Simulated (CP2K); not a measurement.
**Energy of MnSe along an even scaling of the cell**

System: MnSe (2 atoms in the cell).
Method: Kohn-Sham DFT of a periodic cell, PBEsol, GTH-PBE with UZH-TZVP basis (short-range sets on d metals), spin-polarised (CP2K 2026.2).

The 6 runs differ only in the geometry, by an even scaling of the cell at fixed fractional positions. The structure derives from an entry of the Crystallography Open Database.

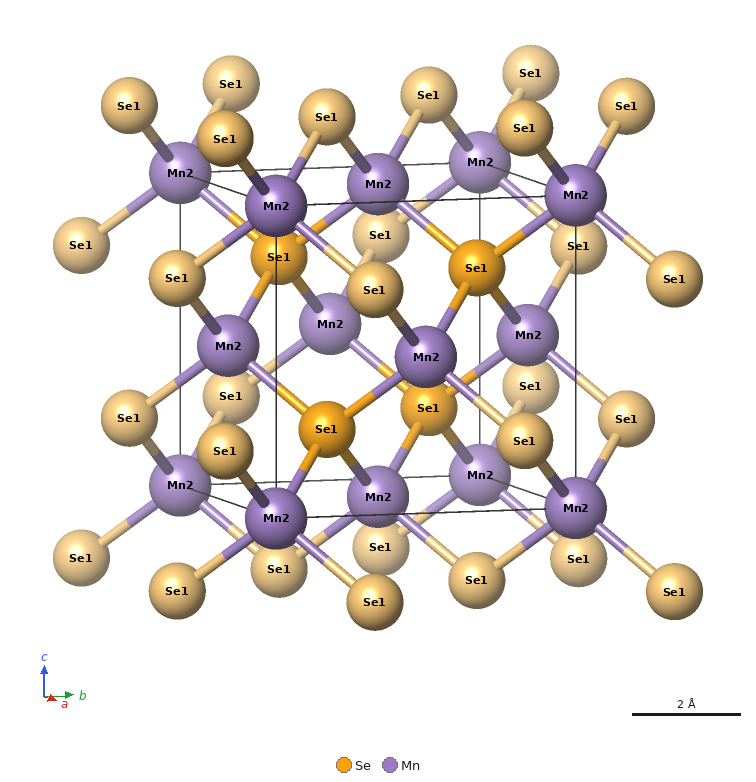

Figure 1. The structure of run 4 (ball-and-stick view of the cell 4 times as large as that of the calculation, set on its symmetry axes, seen slightly off an axis; neighbours outside the cell are drawn fainter; atoms are numbered from 1 in the order of the input). An atom can appear more than once, as a periodic image.

## Input of run 4
```
&GLOBAL
  PROJECT mnse_eos
  RUN_TYPE ENERGY_FORCE
  PRINT_LEVEL LOW
&END GLOBAL
&FORCE_EVAL
  METHOD QS
  STRESS_TENSOR ANALYTICAL
  &DFT
    BASIS_SET_FILE_NAME BASIS_MOLOPT_UZH
    BASIS_SET_FILE_NAME BASIS_MOLOPT_UCL
    POTENTIAL_FILE_NAME POTENTIAL_UZH
    UKS T
    MULTIPLICITY 6
    WFN_RESTART_FILE_NAME previous-RESTART.kp
    &MGRID
      CUTOFF 500
      REL_CUTOFF 60
      NGRIDS 5
    &END MGRID
    &QS
      METHOD GPW
      EPS_DEFAULT 1.0E-10
    &END QS
    &KPOINTS
      SCHEME MONKHORST-PACK 8 8 8
      GAMMA_CENTERED T
      SYMMETRY T
      SYMMETRY_BACKEND SPGLIB
    &END KPOINTS
    &SCF
      SCF_GUESS RESTART
      EPS_SCF 1.0E-6
      MAX_SCF 150
      ADDED_MOS 13 18
      CHOLESKY OFF
      EPS_EIGVAL 1.0E-7
      &DIAGONALIZATION ON
        ALGORITHM STANDARD
      &END DIAGONALIZATION
      &MIXING ON
        METHOD PULAY_MIXING
        ALPHA 0.4
        BETA 1.5
        NBUFFER 6
      &END MIXING
      &SMEAR ON
        METHOD FERMI_DIRAC
        ELECTRONIC_TEMPERATURE 580.23
      &END SMEAR
    &END SCF
    &XC
      &XC_FUNCTIONAL
        &PBE
          PARAMETRIZATION PBESOL
        &END PBE
      &END XC_FUNCTIONAL
    &END XC
    &PRINT
      &KPOINTS ON
      &END KPOINTS
      &MULLIKEN ON
      &END MULLIKEN
      &MO ON
        ENERGIES T
        OCCUPATION_NUMBERS T
        &EACH
          QS_SCF 0
        &END EACH
        ADD_LAST NUMERIC
      &END MO
    &END PRINT
  &END DFT
  &SUBSYS
    &CELL
      A 4.1426163102 0.0000000000 0.0000000000
      B 2.0713081552 3.5876109627 0.0000000000
      C 2.0713081552 1.1958703209 3.3824320534
      PERIODIC XYZ
    &END CELL
    &COORD
      SCALED
      Se  0.7500000000 0.7500000000 0.7500000000
      Mn  0.0000000000 0.0000000000 0.0000000000
    &END COORD
    &KIND Se
      BASIS_SET TZVP-MOLOPT-PBE-GTH-q6
      POTENTIAL GTH-PBE-q6
    &END KIND
    &KIND Mn
      BASIS_SET TZVP-MOLOPT-SR-GTH-q15
      POTENTIAL GTH-PBE-q15
      POTENTIAL_FILE_NAME GTH_POTENTIALS
      MAGNETIZATION 4.0
    &END KIND
    &PRINT
      &ATOMIC_COORDINATES ON
      &END ATOMIC_COORDINATES
      &CELL ON
      &END CELL
    &END PRINT
  &END SUBSYS
  &PRINT
    &FORCES ON
    &END FORCES
    &STRESS_TENSOR ON
    &END STRESS_TENSOR
  &END PRINT
&END FORCE_EVAL
```

Command:
```bash
OMP_NUM_THREADS=1 cp2k.psmp -i mnse_eos.inp -o mnse_eos.out
```

Lattice vectors (Å) and fractional positions of run 4:
```
   4.142616    0.000000    0.000000
   2.071308    3.587611    0.000000
   2.071308    1.195870    3.382432
Se  0.750000  0.750000  0.750000
Mn  0.000000  0.000000  0.000000
```

Run 3 differs from it as follows:
```diff
-      A 4.1426163102 0.0000000000 0.0000000000
-      B 2.0713081552 3.5876109627 0.0000000000
-      C 2.0713081552 1.1958703209 3.3824320534
+      A 4.0877407587 0.0000000000 0.0000000000
+      B 2.0438703794 3.5400873410 0.0000000000
+      C 2.0438703794 1.1800291136 3.3376263532
```

## Results, with one run withheld

| run | volume per atom (Å³) | free energy per atom, from the lowest run given (meV) | pressure (GPa) |
| --- | --- | --- | --- |
| 1 | 23.164 | 27.19 | 4.51 |
| 2 | 23.656 | 15.11 | 3.32 |
| 3 | 24.149 | ? | ? |
| 4 | 25.135 | 0.00 | 0.19 |
| 5 | 25.628 | 0.80 | −0.72 |
| 6 | 26.121 | 4.42 | −1.63 |

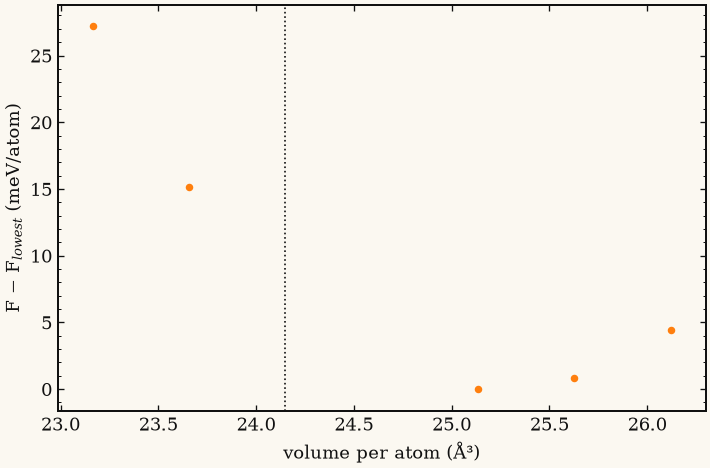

Figure 2. Free energy per atom of the runs given; the dotted line marks run 3.

Fit the runs given and predict run 3.

A cubic polynomial in V^(−2/3) (the Birch–Murnaghan form), fitted to the 5 runs given, misses them by at most 0.08 meV per atom. With x = V^(−2/3) − 0.11792 Å⁻², it reads F = 1.4638 + 1936.2 x + 6.0001e+05 x² − 7.7322e+05 x³ (meV per atom). At run 3 it gives 6.78 meV per atom, and the run itself gives 6.78. The slope of the fit gives a pressure −dF/dV of 2.15 GPa there, and the run prints 2.10 GPa. The fit has its minimum at 25.210 Å³ per atom, where V d²F/dV² gives 46.1 GPa: the bulk modulus at this level, since symmetry fixes the shape and the positions.

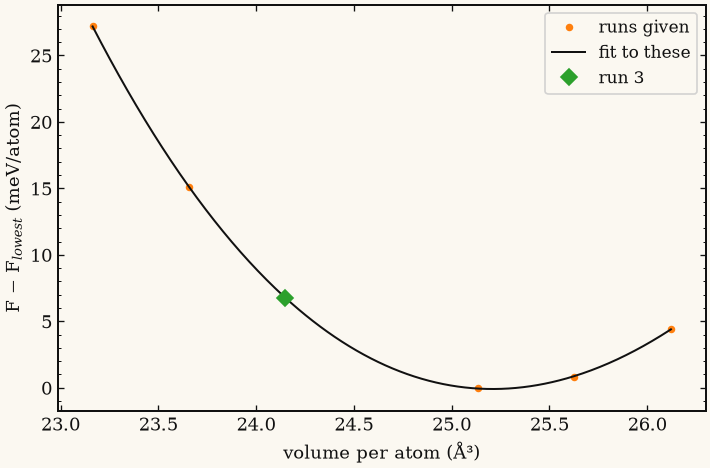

Figure 3. The fit and the withheld run.

## Some lines of the output (run 3)
```
[...]
  Step     Update method      Time    Convergence         Total energy    Change
  Fermi energy:                                                 0.20168996890411
  Total energy:                                              -113.40189968800372
  Total energy (extrapolated to T->0):                       -113.40177593562075
 MO| E(Fermi):            0.201690 a.u.          5.488263 eV
 MO| Band gap:            0.142837 a.u.          3.886783 eV
 MO| Band gap:            0.135141 a.u.          3.677371 eV
 MO| Band gap:            0.124601 a.u.          3.390568 eV
 MO| Band gap:            0.160947 a.u.          4.379583 eV
 MO| Band gap:            0.117390 a.u.          3.194337 eV
 MO| Band gap:            0.174098 a.u.          4.737439 eV
 MO| Band gap:            0.115963 a.u.          3.155503 eV
 MO| Band gap:            0.116290 a.u.          3.164419 eV
 MO| Band gap:            0.124468 a.u.          3.386950 eV
```

Time and hardware: 6 timed runs behind this (PBEsol single point; inputs of 2 atoms) needed 40 to 47 s of wall time each (median 43 s), on one thread of Arm Neoverse V2. The hosts were shared with other jobs.
